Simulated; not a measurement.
# Sc2Hg: a trial structure relaxed, part 2 of 2

Aim: relax a trial structure of Sc2Hg and see where it ends.

DFT PBE, scalar-relativistic, plane waves, PAW.

## (4) Relaxation on the finer mesh

The end of the coarse run is made exact in the group found at a tolerance of 0.06 Å and reduced to its primitive cell.

input.yaml reads:

```yaml
crystal:
  lattice:
    - [0.0, 3.3869043238, 3.3869043238]
    - [3.3869043238, 0.0, 3.3869043238]
    - [3.3869043238, 3.3869043238, 0.0]
  atoms:
    - { symbol: Sc, position: [0.25, 0.25, 0.25] }
    - { symbol: Sc, position: [0.75, 0.75, 0.75] }
    - { symbol: Hg, position: [0.0, 0.0, 0.0] }
basis:
  ecutwfc: 420
kpoints:
  mp_grid: { grid: [12, 12, 12] }
hamiltonian:
  xc: pbe
scf:
  occupations: { method: gaussian, width: 0.1 }
output:
  forces: true
  stress: true
  eigenvalues: true
  write_density: true
  write_potential: true
  elf: true
  volumetric_format: npy
relax:
  adjacent_minimum: "off"
  f_tol: 0.01
  max_steps: 80
  cell: { stress_tol: 0.05 }
```

Command:

```console
$ dft run input.yaml --threads 1 --pin off --max-ram 2048MiB --backend cpu --events-out ev --progress --plain --runs-dir out
```

Standard output:

```text
Warning: RAYON_NUM_THREADS=1 ignored (pool sized by the plan → 1); use --threads N
Engine: dft, x86_64-unknown-linux-gnu
Pseudopotentials: kind: paw
Pseudopotential: Sc, paw, valence charge 11, recommended cutoff 420 eV (normal), Sc.paw
Pseudopotential: Hg, paw, valence charge 20, recommended cutoff 420 eV (normal), Hg.paw
Functional definition: PBE
  parameter kappa = 0.804
  parameter beta = 0.06672455060314922
  exchange = pbe_x(kappa = kappa, mu = beta*pi^2/3)
  correlation = pbe_c(beta = beta)
Crystal: 3 atoms, lattice volume = 77.703 Å³
Basis set: ecut = 420 eV, 1471 PW (Γ), exchange–correlation on 72×72×72 points (8 copies of the dense FFT grid, shifted against one another)
Bands: 26, of which v1, the nominal top of the filled ones, is band 21 counted from 1 (20 counted from 0)
Symmetry: 48 space group operations
Space group: Fm-3m (ITA 225), of the structure as read, at distance tolerance 4.3e-5 Å
k-points: 72 of 1728
Non-local potential: Sc, projectors of the file, l = 0: 3, l = 1: 2, l = 2: 3, l = 3: 1
Non-local potential: Hg, projectors of the file, l = 0: 3, l = 1: 2, l = 2: 2, l = 3: 1
PAW form: soft (Blöchl's): semilocal exchange-correlation on the pseudo side does not see the compensation charge
PAW one-centre angular grid: Sc, 590 points (default); XC on 64 Gauss nodes
PAW one-centre angular grid: Hg, 590 points (default); XC on 64 Gauss nodes
Initial density: superposition of atomic densities (neutral atoms: chi_scale 0, normalization atom), corrected by the library's trained network
Initial wavefunctions: pseudopotential atomic-orbital guess
Functional: x = pbe(κ = 0.804, μ = 0.2195149727645171), c = pbe(β = 0.06672455060314922)
SCF iter   1: F=—  HF=-18085.347373 eV  |F-HF|=—  |Δ(HF+E_count)|=         —  Δρ=2.73e-3  dr2=8.70e-3  ethr=1.77e-3  ⟨swp⟩=4.2  Hψ=6494  notcnv=0
preconditioner: auto → Kerker (q_TF=auto, 2.462 Å⁻¹)  [metal: Δε(μ)=0.020 eV  Ē_g=6.237 eV  σ=0.100 eV  W_gap=0.11  n_scr=14 (ndim 8)  ℏωp=17.9 eV  f_vac=0.000  D(μ)=1.71/eV (n_scr^D=14)]
SCF iter   2: F=—  HF=-18085.346727 eV  |F-HF|=—  |Δ(HF+E_count)|=   6.47e-4  Δρ=1.52e-3  dr2=2.54e-3  ethr=2.07e-5  ⟨swp⟩=1.7  Hψ=2497  notcnv=0
SCF iter   3: F=—  HF=-18085.346439 eV  |F-HF|=—  |Δ(HF+E_count)|=   2.87e-4  Δρ=2.64e-4  dr2=6.36e-5  ethr=6.05e-6  ⟨swp⟩=2.0  Hψ=2156  notcnv=0
SCF iter   4: F=—  HF=-18085.346460 eV  |F-HF|=—  |Δ(HF+E_count)|=   2.02e-5  Δρ=7.76e-5  dr2=1.04e-5  ethr=1.51e-7  ⟨swp⟩=2.0  Hψ=2103  notcnv=0
SCF iter   5: F=—  HF=-18085.346459 eV  |F-HF|=—  |Δ(HF+E_count)|=   1.07e-6  Δρ=2.74e-5  dr2=1.36e-6  ethr=2.47e-8  ⟨swp⟩=2.0  Hψ=2035  notcnv=0
SCF iter   6: F=-18085.346458 eV  HF=-18085.346458 eV  |F-HF|=9.10e-9  |Δ(HF+E_count)|=   7.59e-8  Δρ=9.13e-6  dr2=9.21e-8  ethr=2.38e-10  ⟨swp⟩=6.6  Hψ=11148  notcnv=0
the search or the solves at the SCF's close seem to have found levels that the self-consistency loop had missed (the run counts 1). By its estimate they hold under 1e-12 electrons; where the run keeps them, the occupations were computed again with them
SCF 1 converged in 6 iterations: F = -18085.346458 eV  dr2 = 9.21e-8
relax step   1: F+E_penalty+E_count = -18085.34645847 eV  Δ(F+E_penalty+E_count) = +0.000e0 eV  max|allowed force component| = 2.621e-17 eV/Å  Δτ_max = 0.0000 Å  P = +0.115 GPa  Ω = 77.703 Å³  (6 SCF iters, dr2 threshold 1.00e-7 eV, accepted)
Crystal: 3 atoms, lattice volume = 77.934 Å³
Initial density: handed on by an earlier stage of this run
Initial wavefunctions: those handed on with the density
iter 1 solved again at ethr=2.62e-7 eV; its pass at ethr=3.10e-3 eV (dr2=1.10e-4 eV) is discarded
SCF iter   1: F=—  HF=-18085.346484 eV  |F-HF|=—  |Δ(HF+E_count)|=         —  Δρ=3.18e-4  dr2=1.61e-4  ethr=2.62e-7  ⟨swp⟩=2.4  Hψ=9674  notcnv=0
preconditioner: auto → Kerker (q_TF=auto, 2.461 Å⁻¹)  [metal: Δε(μ)=0.026 eV  Ē_g=6.185 eV  σ=0.100 eV  W_gap=0.15  n_scr=14 (ndim 8)  ℏωp=17.8 eV  f_vac=0.000  D(μ)=1.86/eV (n_scr^D=14)]
SCF iter   2: F=—  HF=-18085.346454 eV  |F-HF|=—  |Δ(HF+E_count)|=   2.95e-5  Δρ=1.34e-4  dr2=3.01e-5  ethr=2.62e-7  ⟨swp⟩=2.0  Hψ=2515  notcnv=0
SCF iter   3: F=—  HF=-18085.346442 eV  |F-HF|=—  |Δ(HF+E_count)|=   1.19e-5  Δρ=4.14e-5  dr2=1.20e-6  ethr=7.16e-8  ⟨swp⟩=2.0  Hψ=2517  notcnv=0
iter 4 did not close the SCF: its close was put off for the readings that it lacked (scf_convergence_deferred on its scf_iter line)
SCF iter   4: F=-18085.346442 eV  HF=-18085.346442 eV  |F-HF|=4.99e-9  |Δ(HF+E_count)|=   1.43e-7  Δρ=5.61e-6  dr2=2.01e-8  ethr=2.85e-9  ⟨swp⟩=2.0  Hψ=2584  notcnv=0
iter 5 did not close the SCF: its close was put off for the readings that it lacked (scf_convergence_deferred on its scf_iter line)
SCF iter   5: F=-18085.346442 eV  HF=-18085.346442 eV  |F-HF|=1.09e-11  |Δ(HF+E_count)|=   6.01e-9  Δρ=1.62e-6  dr2=3.75e-9  ethr=4.78e-11  ⟨swp⟩=2.3  Hψ=3335  notcnv=0
SCF iter   6: F=-18085.346442 eV  HF=-18085.346442 eV  |F-HF|=1.71e-10  |Δ(HF+E_count)|=  6.62e-10  Δρ=5.50e-7  dr2=5.90e-10  ethr=8.93e-12  ⟨swp⟩=4.2  Hψ=8923  notcnv=0
SCF 2 converged in 6 iterations: F = -18085.346442 eV  dr2 = 5.90e-10
relax step   2: F+E_penalty+E_count = -18085.34644231 eV  Δ(F+E_penalty+E_count) = +1.616e-5 eV  max|allowed force component| = 5.243e-17 eV/Å  Δτ_max = 0.0000 Å  P = -0.071 GPa  Ω = 77.934 Å³  energy of the carried Pulay correction = -4.757e-5 eV  (6 SCF iters, dr2 threshold 3.33e-8 eV, accepted)
Crystal: 3 atoms, lattice volume = 77.846 Å³
iter 1 solved again at ethr=3.95e-8 eV; its pass at ethr=3.10e-3 eV (dr2=1.66e-5 eV) is discarded
SCF iter   1: F=—  HF=-18085.346482 eV  |F-HF|=—  |Δ(HF+E_count)|=         —  Δρ=1.23e-4  dr2=2.41e-5  ethr=3.95e-8  ⟨swp⟩=2.4  Hψ=9645  notcnv=0
preconditioner: auto → Kerker (q_TF=auto, 2.462 Å⁻¹)  [metal: Δε(μ)=0.026 eV  Ē_g=6.176 eV  σ=0.100 eV  W_gap=0.15  n_scr=14 (ndim 8)  ℏωp=17.9 eV  f_vac=0.000  D(μ)=1.88/eV (n_scr^D=14)]
SCF iter   2: F=—  HF=-18085.346489 eV  |F-HF|=—  |Δ(HF+E_count)|=   7.17e-6  Δρ=5.14e-5  dr2=4.52e-6  ethr=3.95e-8  ⟨swp⟩=2.0  Hψ=2513  notcnv=0
SCF iter   3: F=—  HF=-18085.346480 eV  |F-HF|=—  |Δ(HF+E_count)|=   8.89e-6  Δρ=1.57e-5  dr2=1.83e-7  ethr=1.08e-8  ⟨swp⟩=2.0  Hψ=2517  notcnv=0
iter 4 did not close the SCF: its close was put off for the readings that it lacked (scf_convergence_deferred on its scf_iter line)
SCF iter   4: F=-18085.346480 eV  HF=-18085.346480 eV  |F-HF|=5.09e-11  |Δ(HF+E_count)|=   2.80e-8  Δρ=1.98e-6  dr2=1.91e-9  ethr=4.35e-10  ⟨swp⟩=2.0  Hψ=2549  notcnv=0
iter 5 did not close the SCF: its close was put off for the readings that it lacked (scf_convergence_deferred on its scf_iter line)
SCF iter   5: F=-18085.346480 eV  HF=-18085.346480 eV  |F-HF|=1.82e-11  |Δ(HF+E_count)|=  2.55e-10  Δρ=4.19e-7  dr2=1.62e-10  ethr=4.54e-12  ⟨swp⟩=2.0  Hψ=3346  notcnv=0
SCF iter   6: F=-18085.346480 eV  HF=-18085.346480 eV  |F-HF|=0.00e0  |Δ(HF+E_count)|=  3.64e-11  Δρ=9.87e-8  dr2=1.63e-11  ethr=1.00e-12  ⟨swp⟩=4.2  Hψ=7860  notcnv=0
SCF 3 converged in 6 iterations: F = -18085.346480 eV  dr2 = 1.63e-11
relax step   3: F+E_penalty+E_count = -18085.34648036 eV  Δ(F+E_penalty+E_count) = -3.804e-5 eV  max|allowed force component| = 2.930e-17 eV/Å  Δτ_max = 0.0000 Å  P = -0.000 GPa  Ω = 77.846 Å³  energy of the carried Pulay correction = -2.935e-5 eV  (6 SCF iters, accepted)
Initial wavefunctions: pseudopotential atomic-orbital guess (no wavefunctions were taken with the density)
iter 1 solved again at ethr=2.65e-8 eV; its pass at ethr=3.10e-3 eV (dr2=1.11e-5 eV) is discarded
SCF iter   1: F=—  HF=-18085.346510 eV  |F-HF|=—  |Δ(HF+E_count)|=         —  Δρ=3.97e-6  dr2=1.98e-9  ethr=2.65e-8  ⟨swp⟩=3.1  Hψ=11957  notcnv=0
preconditioner: auto → Kerker (q_TF=auto, 2.462 Å⁻¹)  [metal: Δε(μ)=0.026 eV  Ē_g=6.180 eV  σ=0.100 eV  W_gap=0.15  n_scr=14 (ndim 8)  ℏωp=17.9 eV  f_vac=0.000  D(μ)=1.88/eV (n_scr^D=14)]
SCF iter   2: F=—  HF=-18085.346514 eV  |F-HF|=—  |Δ(HF+E_count)|=   4.55e-6  Δρ=2.06e-6  dr2=5.23e-10  ethr=4.71e-12  ⟨swp⟩=2.8  Hψ=3484  notcnv=0
iter 3 did not close the SCF: its close was put off for the readings that it lacked (scf_convergence_deferred on its scf_iter line)
SCF iter   3: F=-18085.346514 eV  HF=-18085.346514 eV  |F-HF|=3.64e-12  |Δ(HF+E_count)|=  5.57e-10  Δρ=2.29e-7  dr2=1.47e-11  ethr=1.24e-12  ⟨swp⟩=2.5  Hψ=3501  notcnv=0
iter 4 did not close the SCF: its close was put off for the readings that it lacked (scf_convergence_deferred on its scf_iter line)
SCF iter   4: F=-18085.346514 eV  HF=-18085.346514 eV  |F-HF|=0.00e0  |Δ(HF+E_count)|=    0.00e0  Δρ=3.89e-8  dr2=3.19e-12  ethr=1.00e-12  ⟨swp⟩=1.0  Hψ=1872  notcnv=0
iter 5 did not close the SCF: its close was put off for the readings that it lacked (scf_convergence_deferred on its scf_iter line)
SCF iter   5: F=-18085.346514 eV  HF=-18085.346514 eV  |F-HF|=7.28e-12  |Δ(HF+E_count)|=  3.64e-12  Δρ=1.44e-8  dr2=3.53e-13  ethr=1.00e-12  ⟨swp⟩=1.0  Hψ=1872  notcnv=0
iter 6 did not close the SCF: its close was put off for the readings that it lacked (scf_convergence_deferred on its scf_iter line)
SCF iter   6: F=-18085.346514 eV  HF=-18085.346514 eV  |F-HF|=3.64e-12  |Δ(HF+E_count)|=  3.64e-12  Δρ=4.85e-9  dr2=2.63e-14  ethr=1.00e-12  ⟨swp⟩=1.0  Hψ=1872  notcnv=0
SCF iter   7: F=-18085.346514 eV  HF=-18085.346514 eV  |F-HF|=3.64e-12  |Δ(HF+E_count)|=  3.64e-12  Δρ=1.53e-9  dr2=2.88e-15  ethr=1.00e-12  ⟨swp⟩=2.2  Hψ=4690  notcnv=0
SCF 4 converged in 7 iterations: F = -18085.346514 eV  dr2 = 2.88e-15
relax step   4: F+E_penalty+E_count = -18085.34651433 eV  Δ(F+E_penalty+E_count) = -3.397e-5 eV  max|allowed force component| = 4.934e-17 eV/Å  Δτ_max = 0.0000 Å  P = -0.000 GPa  Ω = 77.846 Å³  stress off target by 2.74e-4 GPa  SCF on the basis re-selected at this cell (its energy is not comparable with the rows above)  (7 SCF iters)
basis re-selected at this cell: Δ(F+E_penalty+E_count) = -3.397e-5 eV, ΔP = -0.000 GPa vs the last step (what re-selecting the basis moved, of the pressure what is left beyond the Pulay correction that the steps carried, after the strain that the cell walked since its last selection, with what the two solves' SCF thresholds leave and, on support functions, any second-order correction that the steps lacked; it is no measure of the basis error at this ecutwfc). This SCF's stress stands 2.74e-4 GPa from its target on what of the cell is left free (relax.cell.stress_tol is 5.00e-2 GPa) and its largest allowed force component is 4.93e-17 eV/Å (relax.f_tol is 1.00e-2 eV/Å): within both
SCF converged after 7 iterations
Free energy (F): -18085.346514 eV
Harris-Foulkes:  -18085.346514 eV  (|F-HF|=3.64e-12)
Internal energy: -18085.337127 eV  (E = F + TS)
E sigma→0 (E₀):  -18085.341821 eV
Entropy (-TS):   -0.009388 eV (-3.129 meV/atom)
Fermi energy:    10.402310 eV
--- Per-component energies (eV) ---
  E_band       = -817.678532
  E_kinetic    = 1122.691021
  E_local      = -5020.822093  (includes V_loc(G=0)·N_el)
  E_nonlocal   = 231.604578
  E_hartree    = 2019.102442
  E_xc         = -430.311026
  E_vxc        = -522.328465  (∫ρ·V_xc dr)
  E_paw        = -11851.154951  (= ΣΔE_a)
  E_vpaw       = -667.029375  (= ΣTr[D̂ρ^β])
  E_aug_tail   = 0.000918  (compensation charges beyond the density's cutoff)
  E_ewald      = -4156.448016
  E_smearing   = -0.009388  (= −TS)
  E_closure    = -0.000000  (closes the sum)
  Σ components = -18085.346514   (vs F -18085.346514, Δ=0.00e0)
--- Forces (eV/Å), atoms counted from 1 ---
  atom   1  Sc    -0.00000000     0.00000000     0.00000000
  atom   2  Sc     0.00000000     0.00000000    -0.00000000
  atom   3  Hg     0.00000000    -0.00000000     0.00000000
  max |Σ_I F_I| component: 7.40e-17 eV/Å
--- Stress (GPa, compression-positive) ---
       -0.000274      -0.000000       0.000000
       -0.000000      -0.000274      -0.000000
       -0.000000      -0.000000      -0.000274
  P = ⅓ Tr σ = -0.0003 GPa (-0.003 kbar)
--- Band table (eV; the first three rows and the last of 72) ---
  k-point 0: bands = ["-105.2113", "-53.5878", "-53.5878", "-53.5878", "-39.8280", "-39.7918", "-18.4750", "-18.4750", "-18.4750", "-18.3603", "-18.3603", "-18.3603", "2.9103", "2.9103", "2.9103", "3.0227", "3.0227", "3.3161", "9.4163", "9.4163", "9.4163", "10.5605", "10.5605", "12.9181", "12.9181", "12.9181"]
  k-point 1: bands = ["-105.2113", "-53.5878", "-53.5878", "-53.5878", "-39.8273", "-39.7924", "-18.4731", "-18.4731", "-18.4731", "-18.3629", "-18.3623", "-18.3623", "2.9058", "2.9106", "2.9106", "3.0254", "3.0254", "3.3831", "9.3099", "9.4513", "9.4513", "10.5787", "10.5787", "12.8241", "12.8751", "12.8751"]
  k-point 2: bands = ["-105.2113", "-53.5879", "-53.5878", "-53.5878", "-39.8254", "-39.7942", "-18.4677", "-18.4675", "-18.4675", "-18.3704", "-18.3682", "-18.3682", "2.8909", "2.9114", "2.9114", "3.0332", "3.0332", "3.5812", "9.0279", "9.5500", "9.5500", "10.6379", "10.6379", "12.5739", "12.7461", "12.7461"]
  k-point 71: bands = ["-105.2113", "-53.5879", "-53.5879", "-53.5879", "-39.8094", "-39.8094", "-18.5018", "-18.4963", "-18.4192", "-18.4192", "-18.3441", "-18.3416", "2.8476", "2.8476", "2.9450", "3.0204", "3.1162", "5.2127", "8.6835", "8.6835", "9.8664", "10.7556", "10.9676", "10.9676", "12.0651", "12.0651"]
--- Relaxed structure (3 steps of the walk, 3 accepted, 1 SCFs on fresh bases) ---
  F+E_penalty+E_count = -18085.34651433 eV   max|allowed force component| = 4.934e-17 eV/Å   (the final SCF, on the basis selected at the relaxed cell)
  cell:  # Å, volume = 77.8457 Å³
    - [5.254602408923576e-35, 3.388974146114332, 3.388974146114332]
    - [3.388974146114332, -1.9107645123358456e-35, 3.388974146114332]
    - [3.388974146114332, 3.388974146114332, -3.025377144531756e-35]
  atoms:
    - { symbol: Sc, position: [0.25, 0.25, 0.25] }
    - { symbol: Sc, position: [0.7500000000000001, 0.7500000000000001, 0.7500000000000001] }
    - { symbol: Hg, position: [1.3855668706906063e-34, -1.3628607516839203e-34, -7.063577456210395e-35] }
```

It took 21 s on 1 thread of Intel Xeon 6975P-C (Granite Rapids), shared host; peak memory 0.48 GiB.

Relaxation path:

```
step  E - E(step 1) (eV/cell)  largest force component (eV/Å)  pressure (GPa)  volume (Å³)
   1                   0.0000                          0.0000            0.12        77.70
   2                   0.0000                          0.0000           -0.07        77.93
   3                   0.0000                          0.0000            0.00        77.85
   4                  -0.0001                          0.0000            0.00        77.85
```

Step 1 is the start. Step 4 repeats the geometry before it on a plane-wave basis chosen anew for that cell, so its energy need not be comparable with the rows above.

Lengths and angles in the start's conventional setting:

|  | before | after | change |
| --- | --- | --- | --- |
| a (Å) | 6.774 | 6.778 | +0.1 % |
| b (Å) | 6.774 | 6.778 | +0.1 % |
| c (Å) | 6.774 | 6.778 | +0.1 % |
| volume (Å³/atom) | 25.90 | 25.95 | +0.2 % |
| shortest distance (Å) | 2.933 | 2.935 | +0.1 % |
| space group (0.01 Å) | Fm-3m | Fm-3m | same |

Forces and stress were held to the start's 48 operations: a distortion of lower symmetry was not tested.

The maps below are laid out on this run's own conventional cell (a, b, c = 6.778, 6.778, 6.778 Å).

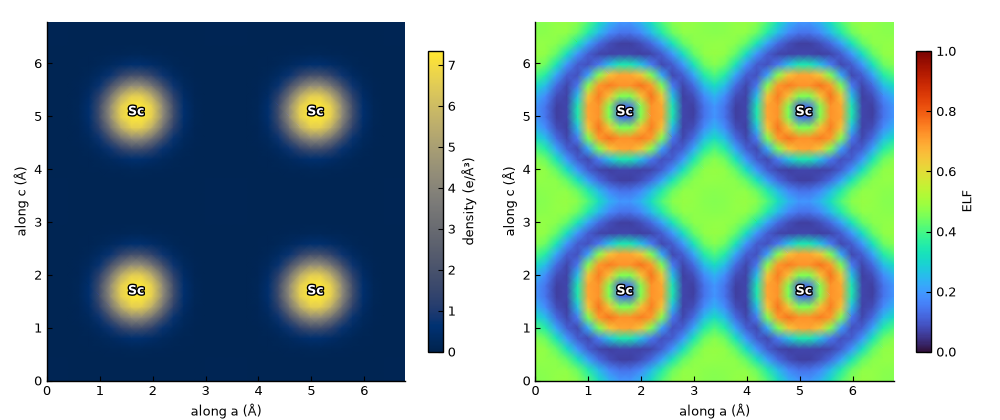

Density (left) and ELF (right) in a lattice plane of the grid's cell (edges 6.78 and 6.78 Å, at 0.250 of the third edge), which holds Sc. Only atoms in the plane are labelled. Both are smooth fields of the valence electrons: close to the nuclei they are not physical.

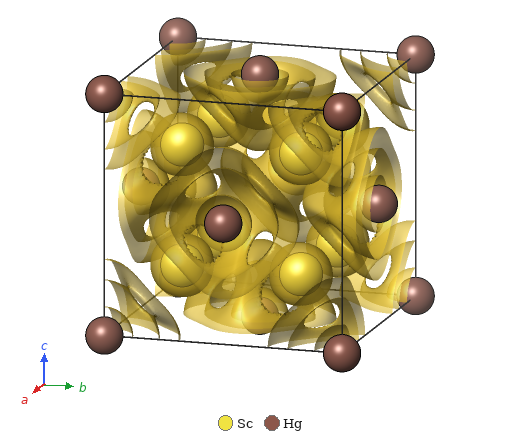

Surface of ELF = 0.43, drawn in one cell.

Outside the cores ELF peaks at 0.49 between the atoms, 1.7 Å from Hg.

## (5) Outcome

This closing draws on all 2 parts. Changes of volume or cell count from the first structure of part 1.

```
                              quantity                                                                      value
symmetry at the end (tolerance 0.05 Å)                                                space group Fm-3m (No. 225)
                     conventional cell  a = 6.778 Å, b = 6.778 Å, c = 6.778 Å, α = 90.00°, β = 90.00°, γ = 90.00°
                                volume                                                              25.95 Å³/atom
              energy over the elements                                                              -0.09 eV/atom
                       gap on the mesh                                                               none (metal)
```

What this shows: The space group Fm-3m (No. 225) is kept, and the volume per atom grows by 15.6 % from the first guess. It lies below the elements, which doesn't yet make it stable: competing phases were not computed in this session. No finished test with a distortion of lower symmetry is shown, so the end may be a saddle point. Spin-orbit coupling is left out for Hg.
